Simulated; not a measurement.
# Atoms in ZnI₂O₆

ZnI₂O₆, monoclinic, space group P2₁ (No. 4), with a = 5.446 Å, b = 4.811 Å, c = 9.359 Å and β = 90.5°. This is the relaxed structure, by PBEsol with D3(BJ) dispersion.

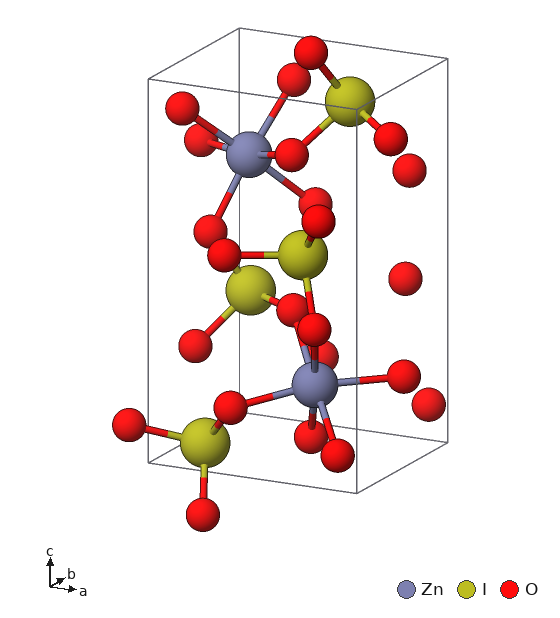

The frame is the conventional cell. Atoms beyond the cell are drawn where they complete the neighbours of those inside.

**How many O atoms surround each Zn, and how are they arranged?** Six O, at the corners of a distorted octahedron, 2.03–2.14 Å away.

**How many O atoms surround each I, and how far away?** Three O, 1.84–1.85 Å away.

**And seen from O: to which atoms is it bound?** To one I and one Zn.

Cost of the run (cell relaxation, PBEsol+D3(BJ), ZnI2O6, 18 atoms, k-mesh 4×4×4, cutoff 420 eV): 18 s of wall time on 1 × NVIDIA GB200 (shared by up to 2 runs) with 16 threads of Arm Neoverse V2, shared host.
